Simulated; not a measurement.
# Atoms in CuRh₂Se₄

CuRh₂Se₄, cubic, space group Fd3̄m (No. 227); a = 10.218 Å. The picture shows the structure after relaxing cell and atoms with PBEsol.

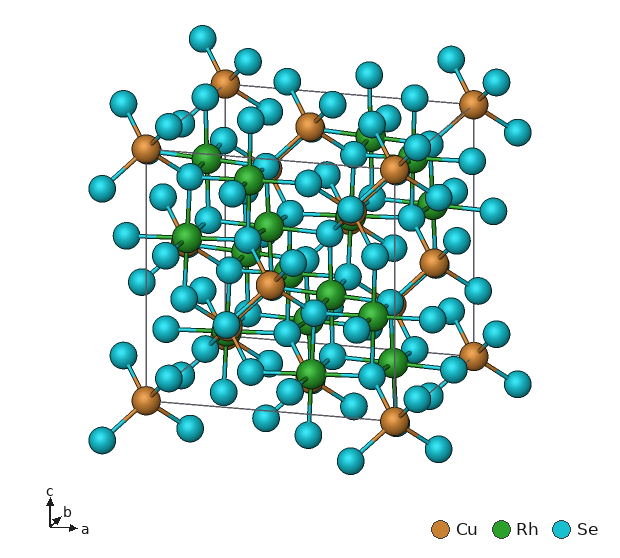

The frame is the conventional cell. Atoms beyond the cell are drawn where they complete the neighbours of those inside.

## Exercises

1. By how many Se atoms is Cu surrounded, and in which shape?
2. How many Se atoms surround each Rh, and how are they arranged?
3. And seen from Se: to which atoms is it bound?

## Answers

1. Four Se, at the corners of a regular tetrahedron, 2.37 Å away.
2. Six Se, at the corners of an octahedron, 2.47 Å away.
3. To one Cu and three Rh.

Measured cost: 2.1 min on 4 threads of Arm Neoverse V1, shared host (cell relaxation, PBEsol, CuRh2Se4, 14 atoms, k-mesh 8×8×8, cutoff 420 eV).
